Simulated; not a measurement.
## Run report: Mg6NO6, geometry relaxation (part 1 of 4)

- system: Mg6NO6 (slab, 26 atoms in the cell)
- method: DFT PBE+D3(BJ), scalar-relativistic, plane waves, PAW, no spin polarisation

The structure derives from an entry of the Crystallography Open Database. The input holds or restrains some coordinates. Forces given for the steps count only the free coordinates. It belongs to a series of runs on one base structure; here: 1 N2 a cell, flat, over a top Mg site.

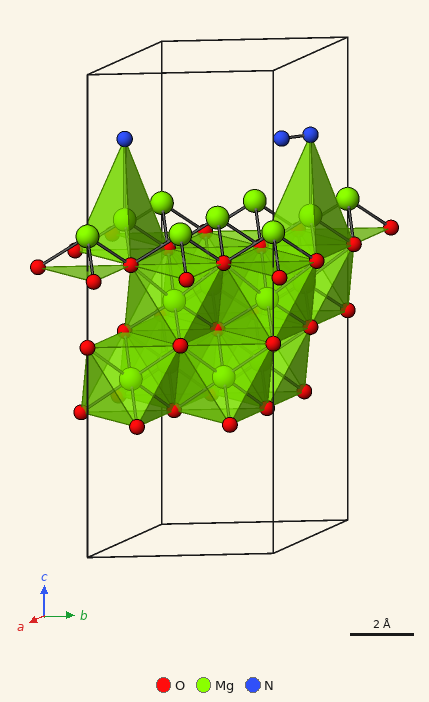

**Figure 1.** The input geometry (polyhedral view of the cell of the calculation, with the vacuum cut short, seen slightly off an axis; polyhedra are completed across the faces of the cell). An atom can appear more than once, as a periodic image.

## Summary

| quantity | value |
| --- | --- |
| outcome | converged under the restraints of the input |
| electrons treated | 202 |
| free energy | −30681.0602 eV |
| work function, top face | 4.54 eV |
| work function, bottom face | 10.07 eV |
| Fermi energy | −1.340 eV |
| gap on the k-point mesh | none (metallic) |
| final volume | 738.23 Å³ |
| work function (upper face) | 4.54 eV |
| largest force (length of the vector) at the end, held atoms and coordinates included | 2.738 eV/Å |
| hardware | 4 threads of Arm Neoverse V1, 24 GiB of memory available, shared host |
| wall time | 7.2 min (CPU time 28 min) |
| peak memory | 2 GiB |

## Remarks

Notes on the run: the exchange-correlation potential is rough where the density is thin.

## Input
```yaml
crystal:
  lattice:
    - [5.9506164706, 0.0, 0.0]
    - [-2.9753082353, 5.1533850317, 0.0]
    - [0.0, 0.0, 24.0733225033]
  atoms:
    - { symbol: O, position: [0.1666666667, 0.3333333333, 0.332318067] }
    - { symbol: O, position: [0.1666666667, 0.8333333333, 0.332318067] }
    - { symbol: O, position: [0.6666666667, 0.3333333333, 0.332318067] }
    - { symbol: O, position: [0.6666666667, 0.8333333333, 0.332318067] }
    - { symbol: Mg, position: [0.3333333333, 0.1666666667, 0.3827749368] }
    - { symbol: Mg, position: [0.3333333333, 0.6666666667, 0.3827749368] }
    - { symbol: Mg, position: [0.8333333333, 0.1666666667, 0.3827749368] }
    - { symbol: Mg, position: [0.8333333333, 0.6666666667, 0.3827749368] }
    - { symbol: O, position: [0.5, 0.5, 0.4332318067] }
    - { symbol: O, position: [0.5, 0.0, 0.4332318067] }
    - { symbol: O, position: [0.0, 0.5, 0.4332318067] }
    - { symbol: O, position: [0.0, 0.0, 0.4332318067] }
    - { symbol: Mg, position: [0.6666666667, 0.3333333333, 0.4797431937] }
    - { symbol: Mg, position: [0.6666666667, 0.8333333333, 0.4797431937] }
    - { symbol: Mg, position: [0.1666666667, 0.3333333333, 0.4797431937] }
    - { symbol: Mg, position: [0.1666666667, 0.8333333333, 0.4797431937] }
    - { symbol: O, position: [0.8333333333, 0.6666666667, 0.5362180305] }
    - { symbol: O, position: [0.8333333333, 0.1666666667, 0.5362180305] }
    - { symbol: O, position: [0.3333333333, 0.6666666667, 0.5362180305] }
    - { symbol: O, position: [0.3333333333, 0.1666666667, 0.5362180305] }
    - { symbol: Mg, position: [0.0, 0.5, 0.5833602589] }
    - { symbol: Mg, position: [0.0, 0.0, 0.5833602589] }
    - { symbol: Mg, position: [0.5, 0.5, 0.5833602589] }
    - { symbol: Mg, position: [0.5, 0.0, 0.5833602589] }
    - { symbol: "N", position: [0.5, 0.0, 0.6921944258] }
    - { symbol: "N", position: [0.5962000483, -0.1169121397, 0.6921944258] }
basis:
  ecutwfc: 420
kpoints:
  mp_grid: { grid: [3, 3, 1] }
hamiltonian:
  xc: pbe
  dispersion: d3bj
scf:
  occupations: { method: gaussian, width: 0.05 }
output:
  forces: true
  eigenvalues: true
  write_density: true
  write_potential: true
  elf: true
  volumetric_format: npy
relax:
  adjacent_minimum: "off"
  f_tol: 0.04
  max_steps: 100
  constraints: [{ sites: [0, 1, 2, 3, 4, 5, 6, 7, 8, 9, 10, 11] }]
efield:
  axis: 3
  dipole_correction: true
  ramp_width: 0.04
```

Command:
```bash
dft run input.yaml --threads 4 --pin off --max-ram 10240MiB --backend cpu --events-out ev --progress --plain --runs-dir out
```

## Output
```
Engine: dft, aarch64-unknown-linux-gnu
Pseudopotentials: kind: paw
Pseudopotential: O, paw, valence charge 6, recommended cutoff 420 eV (normal), O.paw
Pseudopotential: Mg, paw, valence charge 10, recommended cutoff 420 eV (normal), Mg.paw
Pseudopotential: N, paw, valence charge 5, recommended cutoff 420 eV (normal), N.paw
Functional definition: PBE
  parameter kappa = 0.804
  parameter beta = 0.06672455060314922
  exchange = pbe_x(kappa = kappa, mu = beta*pi^2/3)
  correlation = pbe_c(beta = beta)
Crystal: 26 atoms, lattice volume = 738.228 Å³
Basis set: ecut = 420 eV, 14349 PW (Γ), exchange–correlation on 80×80×324 points (8 copies of the dense FFT grid, shifted against one another)
Bands: 127, of which v1, the nominal top of the filled ones, is band 101 counted from 1 (100 counted from 0)
Symmetry: 1 space group operations
Space group: P1 (ITA 1), of the structure as read, at distance tolerance 9.0e-5 Å
k-points: 5 of 9 (time reversal used)
Non-local potential: O, projectors of the file, l = 0: 2, l = 1: 2, l = 2: 1
Non-local potential: Mg, projectors of the file, l = 0: 3, l = 1: 2, l = 2: 1
Non-local potential: N, projectors of the file, l = 0: 2, l = 1: 2, l = 2: 1
PAW form: soft (Blöchl's): semilocal exchange-correlation on the pseudo side does not see the compensation charge
PAW one-centre angular grid: O, 110 points (default); XC on 64 Gauss nodes
PAW one-centre angular grid: Mg, 110 points (default); XC on 64 Gauss nodes
PAW one-centre angular grid: N, 110 points (default); XC on 64 Gauss nodes
Initial density: superposition of atomic densities (neutral atoms: chi_scale 0, normalization atom), corrected by the library's trained network
Initial wavefunctions: pseudopotential atomic-orbital guess
Functional: x = pbe(κ = 0.804, μ = 0.2195149727645171), c = pbe(β = 0.06672455060314922)
SCF iter   1: F=—  HF=-30682.313058 eV  |F-HF|=—  |Δ(HF+E_count)|=         —  Δρ=2.20e-2  dr2=4.47e1  ethr=1.77e-3  p=0.613 e·Å  D=1.50e-1 V/Å  ΔV_dip=-3.62 eV  dr2_dipole=2.14e1  V_vac-E_F(+/−)=5.97/9.59 eV  ⟨swp⟩=9.6  Hψ=3253  notcnv=0  defer=69
efield: sawtooth ramp at fractional position 0.9923 (placed from the atoms, in the widest stretch of the axis that holds none; the zero of the levels goes with the place), width 0.0400; the density the first Hamiltonian is built on has a dipole p = 0.613 e·Å; the dipole correction subtracts the counter field D = 1.50e-1 V/Å, which shifts the + side's vacuum level by -3.62 eV against the − side's; the planar-averaged density in the ramp window peaks in size at 2.1e-5 e/Å³
preconditioner: auto → LDOS  [insulator: Δε(μ)=0.227 eV  Ē_g=12.889 eV  σ=0.050 eV  W_gap=0.83  n_scr=136 (ndim 8)  ℏωp=13.9 eV  f_vac=0.581  D(μ)=9.42/eV (n_scr^D=52)  ε∞_Penn≈2.2  β→1.0]
SCF iter   2: F=—  HF=-30883.625948 eV  |F-HF|=—  |Δ(HF+E_count)|=    2.01e2  Δρ=2.40e-1  dr2=8.14e3  ethr=1.77e-3  p=3.513 e·Å  D=8.61e-1 V/Å  ΔV_dip=-20.73 eV  dr2_dipole=7.40e3  V_vac-E_F(+/−)=-4.48/16.26 eV  ⟨swp⟩=10.6  Hψ=1868  notcnv=0  defer=89  recentre
SCF iter   3: F=—  HF=-30681.327323 eV  |F-HF|=—  |Δ(HF+E_count)|=    2.02e2  Δρ=1.06e-2  dr2=1.47e1  ethr=1.77e-3  p=0.690 e·Å  D=1.69e-1 V/Å  ΔV_dip=-4.07 eV  dr2_dipole=7.52e0  V_vac-E_F(+/−)=5.63/9.70 eV  ⟨swp⟩=4.2  Hψ=1447  notcnv=0  defer=105
SCF iter   4: F=—  HF=-30680.955214 eV  |F-HF|=—  |Δ(HF+E_count)|=   3.72e-1  Δρ=8.63e-3  dr2=1.00e1  ethr=1.77e-3  p=0.591 e·Å  D=1.45e-1 V/Å  ΔV_dip=-3.48 eV  dr2_dipole=5.72e0  V_vac-E_F(+/−)=6.28/9.77 eV  ⟨swp⟩=2.2  Hψ=747  notcnv=0  defer=102
SCF iter   5: F=—  HF=-30680.950314 eV  |F-HF|=—  |Δ(HF+E_count)|=   4.90e-3  Δρ=1.62e-2  dr2=1.15e1  ethr=1.77e-3  p=0.637 e·Å  D=1.56e-1 V/Å  ΔV_dip=-3.76 eV  dr2_dipole=3.00e0  V_vac-E_F(+/−)=6.11/9.87 eV  ⟨swp⟩=1.4  Hψ=737  notcnv=0  defer=102
SCF iter   6: F=—  HF=-30680.819449 eV  |F-HF|=—  |Δ(HF+E_count)|=   1.31e-1  Δρ=1.39e-2  dr2=9.45e0  ethr=1.77e-3  p=0.552 e·Å  D=1.35e-1 V/Å  ΔV_dip=-3.26 eV  dr2_dipole=2.39e0  V_vac-E_F(+/−)=6.69/9.97 eV  ⟨swp⟩=1.4  Hψ=533  notcnv=0  defer=102
SCF iter   7: F=—  HF=-30680.761886 eV  |F-HF|=—  |Δ(HF+E_count)|=   5.76e-2  Δρ=7.70e-3  dr2=5.64e0  ethr=1.77e-3  p=0.504 e·Å  D=1.23e-1 V/Å  ΔV_dip=-2.97 eV  dr2_dipole=3.62e0  V_vac-E_F(+/−)=6.97/9.96 eV  ⟨swp⟩=2.4  Hψ=846  notcnv=0  defer=101
SCF iter   8: F=—  HF=-30680.709510 eV  |F-HF|=—  |Δ(HF+E_count)|=   5.24e-2  Δρ=5.00e-3  dr2=2.57e0  ethr=1.77e-3  p=0.539 e·Å  D=1.32e-1 V/Å  ΔV_dip=-3.18 eV  dr2_dipole=1.86e0  V_vac-E_F(+/−)=6.79/9.99 eV  ⟨swp⟩=1.4  Hψ=538  notcnv=0  defer=101
SCF iter   9: F=—  HF=-30680.722907 eV  |F-HF|=—  |Δ(HF+E_count)|=   1.34e-2  Δρ=9.61e-3  dr2=7.68e0  ethr=1.27e-3  p=0.613 e·Å  D=1.50e-1 V/Å  ΔV_dip=-3.62 eV  dr2_dipole=4.42e0  V_vac-E_F(+/−)=6.36/10.00 eV  ⟨swp⟩=1.8  Hψ=602  notcnv=0  defer=101  recentre
SCF iter  10: F=—  HF=-30680.703940 eV  |F-HF|=—  |Δ(HF+E_count)|=   1.90e-2  Δρ=7.26e-3  dr2=4.47e0  ethr=1.27e-3  p=0.574 e·Å  D=1.41e-1 V/Å  ΔV_dip=-3.39 eV  dr2_dipole=2.84e0  V_vac-E_F(+/−)=6.60/10.01 eV  ⟨swp⟩=1.6  Hψ=739  notcnv=0  defer=101
SCF iter  11: F=—  HF=-30680.576272 eV  |F-HF|=—  |Δ(HF+E_count)|=   1.28e-1  Δρ=3.16e-3  dr2=5.37e-1  ethr=1.27e-3  p=0.789 e·Å  D=1.93e-1 V/Å  ΔV_dip=-4.66 eV  dr2_dipole=3.79e-1  V_vac-E_F(+/−)=5.41/10.08 eV  ⟨swp⟩=2.2  Hψ=671  notcnv=0  defer=101
SCF iter  12: F=—  HF=-30680.551018 eV  |F-HF|=—  |Δ(HF+E_count)|=   2.53e-2  Δρ=3.05e-3  dr2=6.67e-1  ethr=2.66e-4  p=1.051 e·Å  D=2.58e-1 V/Å  ΔV_dip=-6.20 eV  dr2_dipole=3.03e-1  V_vac-E_F(+/−)=3.89/10.09 eV  ⟨swp⟩=2.6  Hψ=941  notcnv=0  defer=102
SCF iter  13: F=—  HF=-30680.547964 eV  |F-HF|=—  |Δ(HF+E_count)|=   3.05e-3  Δρ=2.02e-3  dr2=2.97e-1  ethr=2.66e-4  p=1.044 e·Å  D=2.56e-1 V/Å  ΔV_dip=-6.16 eV  dr2_dipole=1.29e-1  V_vac-E_F(+/−)=3.93/10.09 eV  ⟨swp⟩=1.6  Hψ=589  notcnv=0  defer=102
SCF iter  14: F=—  HF=-30680.545758 eV  |F-HF|=—  |Δ(HF+E_count)|=   2.21e-3  Δρ=3.10e-4  dr2=1.53e-3  ethr=1.47e-4  p=1.038 e·Å  D=2.55e-1 V/Å  ΔV_dip=-6.13 eV  dr2_dipole=1.10e-5  V_vac-E_F(+/−)=3.95/10.08 eV  ⟨swp⟩=1.6  Hψ=537  notcnv=0  defer=102
SCF iter  15: F=—  HF=-30680.545858 eV  |F-HF|=—  |Δ(HF+E_count)|=   1.00e-4  Δρ=4.18e-4  dr2=5.57e-3  ethr=7.55e-7  p=1.043 e·Å  D=2.56e-1 V/Å  ΔV_dip=-6.16 eV  dr2_dipole=2.15e-3  V_vac-E_F(+/−)=3.92/10.08 eV  ⟨swp⟩=2.8  Hψ=847  notcnv=0  defer=102
SCF iter  16: F=—  HF=-30680.545827 eV  |F-HF|=—  |Δ(HF+E_count)|=   3.16e-5  Δρ=2.59e-4  dr2=3.80e-3  ethr=7.55e-7  p=1.044 e·Å  D=2.56e-1 V/Å  ΔV_dip=-6.16 eV  dr2_dipole=1.63e-3  V_vac-E_F(+/−)=3.92/10.08 eV  ⟨swp⟩=1.0  Hψ=533  notcnv=0  defer=102
SCF iter  17: F=—  HF=-30680.545777 eV  |F-HF|=—  |Δ(HF+E_count)|=   4.98e-5  Δρ=8.87e-5  dr2=2.75e-4  ethr=7.55e-7  p=1.043 e·Å  D=2.56e-1 V/Å  ΔV_dip=-6.16 eV  dr2_dipole=1.01e-4  V_vac-E_F(+/−)=3.92/10.08 eV  ⟨swp⟩=2.0  Hψ=562  notcnv=0  defer=102
SCF iter  18: F=—  HF=-30680.545789 eV  |F-HF|=—  |Δ(HF+E_count)|=   1.22e-5  Δρ=6.22e-5  dr2=1.50e-4  ethr=1.36e-7  p=1.043 e·Å  D=2.56e-1 V/Å  ΔV_dip=-6.15 eV  dr2_dipole=6.90e-5  V_vac-E_F(+/−)=3.92/10.08 eV  ⟨swp⟩=2.0  Hψ=684  notcnv=0  defer=102
SCF iter  19: F=-30680.545761 eV  HF=-30680.545795 eV  |F-HF|=3.47e-5  |Δ(HF+E_count)|=   6.26e-6  Δρ=3.67e-5  dr2=2.92e-5  ethr=1.98e-8  p=1.043 e·Å  D=2.56e-1 V/Å  ΔV_dip=-6.15 eV  dr2_dipole=1.23e-5  V_vac-E_F(+/−)=3.92/10.08 eV  ⟨swp⟩=28.2  Hψ=7887  notcnv=0
SCF 1 converged in 19 iterations: F = -30680.545761 eV  dr2 = 2.92e-5
  greatest PAW one-centre occupation: 1.000 electrons in one spin orbital (limit 2), on the Mg atom at site 13 (counted from 0), in its partial waves of l = 0
relax step   1: F+E_penalty+E_count = -30680.54576055 eV  Δ(F+E_penalty+E_count) = +0.000e0 eV  max|allowed force component| = 1.932e0 eV/Å  Δτ_max = 0.0000 Å  (19 SCF iters, dr2 threshold 4.00e-5 eV, accepted)
Initial density: handed on by an earlier stage of this run
Initial wavefunctions: those handed on with the density
iter 1 solved again at ethr=7.25e-4 eV; its pass at ethr=3.10e-3 eV (dr2=1.46e0 eV) is discarded
SCF iter   1: F=—  HF=-30680.761488 eV  |F-HF|=—  |Δ(HF+E_count)|=         —  Δρ=1.11e-2  dr2=1.48e0  ethr=7.25e-4  p=1.043 e·Å  D=2.56e-1 V/Å  ΔV_dip=-6.15 eV  dr2_dipole=5.93e-1  V_vac-E_F(+/−)=3.94/10.09 eV  ⟨swp⟩=1.2  Hψ=2284  notcnv=0  defer=79
efield: sawtooth ramp at fractional position 0.9923 (handed on by an earlier solve), width 0.0400; the density the first Hamiltonian is built on has a dipole p = 1.043 e·Å; the dipole correction subtracts the counter field D = 2.56e-1 V/Å, which shifts the + side's vacuum level by -6.15 eV against the − side's; the planar-averaged density in the ramp window peaks in size at 4.1e-6 e/Å³
preconditioner: auto → LDOS  [metal: Δε(μ)=0.040 eV  Ē_g=12.225 eV  σ=0.050 eV  W_gap=0.43  n_scr=136 (ndim 8)  ℏωp=13.9 eV  f_vac=0.580  D(μ)=26.58/eV (n_scr^D=216)  β→1.0]
SCF iter   2: F=—  HF=-30680.709844 eV  |F-HF|=—  |Δ(HF+E_count)|=   5.16e-2  Δρ=5.29e-3  dr2=2.51e-1  ethr=7.25e-4  p=0.995 e·Å  D=2.44e-1 V/Å  ΔV_dip=-5.87 eV  dr2_dipole=2.13e-2  V_vac-E_F(+/−)=4.21/10.08 eV  ⟨swp⟩=3.2  Hψ=851  notcnv=0  defer=79
SCF iter   3: F=—  HF=-30680.674590 eV  |F-HF|=—  |Δ(HF+E_count)|=   3.53e-2  Δρ=2.37e-3  dr2=3.03e-2  ethr=1.24e-4  p=1.018 e·Å  D=2.49e-1 V/Å  ΔV_dip=-6.01 eV  dr2_dipole=6.03e-4  V_vac-E_F(+/−)=4.07/10.07 eV  ⟨swp⟩=3.0  Hψ=1252  notcnv=0  defer=98
SCF iter   4: F=—  HF=-30680.670039 eV  |F-HF|=—  |Δ(HF+E_count)|=   4.55e-3  Δρ=4.14e-4  dr2=2.64e-3  ethr=1.50e-5  p=1.011 e·Å  D=2.48e-1 V/Å  ΔV_dip=-5.96 eV  dr2_dipole=3.18e-5  V_vac-E_F(+/−)=4.11/10.07 eV  ⟨swp⟩=2.0  Hψ=832  notcnv=0  defer=98
SCF iter   5: F=—  HF=-30680.670535 eV  |F-HF|=—  |Δ(HF+E_count)|=   4.96e-4  Δρ=4.11e-4  dr2=3.18e-3  ethr=1.31e-6  p=1.012 e·Å  D=2.48e-1 V/Å  ΔV_dip=-5.97 eV  dr2_dipole=4.65e-4  V_vac-E_F(+/−)=4.10/10.07 eV  ⟨swp⟩=2.0  Hψ=747  notcnv=0  defer=98
SCF iter   6: F=—  HF=-30680.670412 eV  |F-HF|=—  |Δ(HF+E_count)|=   1.22e-4  Δρ=3.18e-4  dr2=1.05e-3  ethr=1.31e-6  p=1.013 e·Å  D=2.48e-1 V/Å  ΔV_dip=-5.98 eV  dr2_dipole=1.84e-4  V_vac-E_F(+/−)=4.10/10.07 eV  ⟨swp⟩=2.0  Hψ=710  notcnv=0  defer=98
SCF iter   7: F=—  HF=-30680.670359 eV  |F-HF|=—  |Δ(HF+E_count)|=   5.35e-5  Δρ=1.43e-4  dr2=3.34e-4  ethr=5.21e-7  p=1.014 e·Å  D=2.48e-1 V/Å  ΔV_dip=-5.98 eV  dr2_dipole=7.90e-5  V_vac-E_F(+/−)=4.09/10.07 eV  ⟨swp⟩=2.0  Hψ=761  notcnv=0  defer=98
SCF iter   8: F=—  HF=-30680.670466 eV  |F-HF|=—  |Δ(HF+E_count)|=   1.08e-4  Δρ=5.62e-5  dr2=3.17e-5  ethr=1.65e-7  p=1.014 e·Å  D=2.49e-1 V/Å  ΔV_dip=-5.98 eV  dr2_dipole=5.03e-6  V_vac-E_F(+/−)=4.09/10.07 eV  ⟨swp⟩=2.0  Hψ=766  notcnv=0  defer=98
SCF iter   9: F=-30680.670483 eV  HF=-30680.670481 eV  |F-HF|=2.48e-6  |Δ(HF+E_count)|=   1.40e-5  Δρ=2.75e-5  dr2=8.81e-6  ethr=1.57e-8  p=1.014 e·Å  D=2.49e-1 V/Å  ΔV_dip=-5.99 eV  dr2_dipole=1.53e-6  V_vac-E_F(+/−)=4.09/10.07 eV  ⟨swp⟩=26.0  Hψ=6957  notcnv=0
SCF 2 converged in 9 iterations: F = -30680.670483 eV  dr2 = 8.81e-6
  Residual-converged pass: ⟨swp⟩=1.0  Hψ=655  notcnv=0  max |occ|·‖R‖ = 7.0e-9 eV (tolerance 1.0e-8 eV)  dr2=8.81e-6  dr2_onsite=1.52e-7  max |Δocc| = 4.7e-11
  greatest PAW one-centre occupation: 1.000 electrons in one spin orbital (limit 2), on the Mg atom at site 12 (counted from 0), in its partial waves of l = 0
relax step   2: F+E_penalty+E_count = -30680.67048299 eV  Δ(F+E_penalty+E_count) = -1.247e-1 eV  max|allowed force component| = 1.033e0 eV/Å  Δτ_max = 0.1950 Å  (9 SCF iters, dr2 threshold 1.00e-4 eV, accepted)
[... from here on the SCF iterations and repeated set-up lines of each step are left out, up to the last step ...]
SCF 3 converged in 9 iterations: F = -30680.775200 eV  dr2 = 1.55e-5
relax step   3: F+E_penalty+E_count = -30680.77519975 eV  Δ(F+E_penalty+E_count) = -1.047e-1 eV  max|allowed force component| = 1.361e0 eV/Å  Δτ_max = 0.1916 Å  (9 SCF iters, dr2 threshold 6.67e-5 eV, accepted)
SCF 4 converged in 8 iterations: F = -30680.889239 eV  dr2 = 2.75e-5
relax step   4: F+E_penalty+E_count = -30680.88923904 eV  Δ(F+E_penalty+E_count) = -1.140e-1 eV  max|allowed force component| = 5.691e-1 eV/Å  Δτ_max = 0.1971 Å  (8 SCF iters, dr2 threshold 1.00e-4 eV, accepted)
SCF 5 converged in 7 iterations: F = -30680.960978 eV  dr2 = 4.64e-5
relax step   5: F+E_penalty+E_count = -30680.96097812 eV  Δ(F+E_penalty+E_count) = -7.174e-2 eV  max|allowed force component| = 5.789e-1 eV/Å  Δτ_max = 0.2000 Å  (7 SCF iters, dr2 threshold 5.66e-5 eV, accepted)
SCF 6 converged in 8 iterations: F = -30681.011676 eV  dr2 = 1.80e-5
relax step   6: F+E_penalty+E_count = -30681.01167572 eV  Δ(F+E_penalty+E_count) = -5.070e-2 eV  max|allowed force component| = 9.749e-2 eV/Å  Δτ_max = 0.2000 Å  (8 SCF iters, dr2 threshold 5.86e-5 eV, accepted)
SCF 7 converged in 13 iterations: F = -30681.033546 eV  dr2 = 6.83e-8
relax step   7: F+E_penalty+E_count = -30681.03354601 eV  Δ(F+E_penalty+E_count) = -2.187e-2 eV  max|allowed force component| = 8.635e-1 eV/Å  Δτ_max = 0.1938 Å  (13 SCF iters, accepted)
SCF 8 converged in 8 iterations: F = -30681.053546 eV  dr2 = 6.78e-6
relax step   8: F+E_penalty+E_count = -30681.05354599 eV  Δ(F+E_penalty+E_count) = -2.000e-2 eV  max|allowed force component| = 9.495e-2 eV/Å  Δτ_max = 0.2000 Å  (8 SCF iters, dr2 threshold 4.66e-5 eV, accepted)
SCF 9 converged in 13 iterations: F = -30681.057760 eV  dr2 = 6.85e-8
relax step   9: F+E_penalty+E_count = -30681.05776026 eV  Δ(F+E_penalty+E_count) = -4.214e-3 eV  max|allowed force component| = 1.966e-2 eV/Å  Δτ_max = 0.1527 Å  (13 SCF iters, accepted)
SCF 10 converged in 12 iterations: F = -30681.058675 eV  dr2 = 5.07e-8
relax step  10: F+E_penalty+E_count = -30681.05867495 eV  Δ(F+E_penalty+E_count) = -9.147e-4 eV  max|allowed force component| = 1.444e-1 eV/Å  Δτ_max = 0.1085 Å  (12 SCF iters, accepted)
SCF 11 converged in 9 iterations: F = -30681.058872 eV  dr2 = 7.68e-8
relax step  11: F+E_penalty+E_count = -30681.05887235 eV  Δ(F+E_penalty+E_count) = -1.974e-4 eV  max|allowed force component| = 1.929e-1 eV/Å  Δτ_max = 0.0609 Å  (9 SCF iters, accepted)
SCF 12 converged in 6 iterations: F = -30681.059286 eV  dr2 = 2.84e-6
relax step  12: F+E_penalty+E_count = -30681.05928580 eV  Δ(F+E_penalty+E_count) = -4.135e-4 eV  max|allowed force component| = 1.215e-1 eV/Å  Δτ_max = 0.0286 Å  (6 SCF iters, dr2 threshold 3.72e-5 eV, accepted)
SCF 13 converged in 6 iterations: F = -30681.059852 eV  dr2 = 1.74e-6
relax step  13: F+E_penalty+E_count = -30681.05985170 eV  Δ(F+E_penalty+E_count) = -5.659e-4 eV  max|allowed force component| = 7.185e-3 eV/Å  Δτ_max = 0.0509 Å  (6 SCF iters, dr2 threshold 5.86e-6 eV, accepted)
SCF 14 converged in 5 iterations: F = -30681.059853 eV  dr2 = 2.06e-8
relax step  14: F+E_penalty+E_count = -30681.05985297 eV  Δ(F+E_penalty+E_count) = -1.266e-6 eV  max|allowed force component| = 7.091e-3 eV/Å  Δτ_max = 0.0000 Å  (5 SCF iters, accepted)
SCF 15 converged in 10 iterations: F = -30681.059713 eV  dr2 = 9.20e-9
relax step  15: F+E_penalty+E_count = -30681.05971332 eV  Δ(F+E_penalty+E_count) = +1.397e-4 eV  max|allowed force component| = 2.687e-1 eV/Å  Δτ_max = 0.0453 Å  (10 SCF iters, rejected (line search))
SCF 16 converged in 8 iterations: F = -30681.060025 eV  dr2 = 1.42e-8
relax step  16: F+E_penalty+E_count = -30681.06002465 eV  Δ(F+E_penalty+E_count) = -1.717e-4 eV  max|allowed force component| = 6.628e-2 eV/Å  Δτ_max = 0.0219 Å  (8 SCF iters, accepted)
SCF 17 converged in 5 iterations: F = -30681.059829 eV  dr2 = 1.32e-6
```
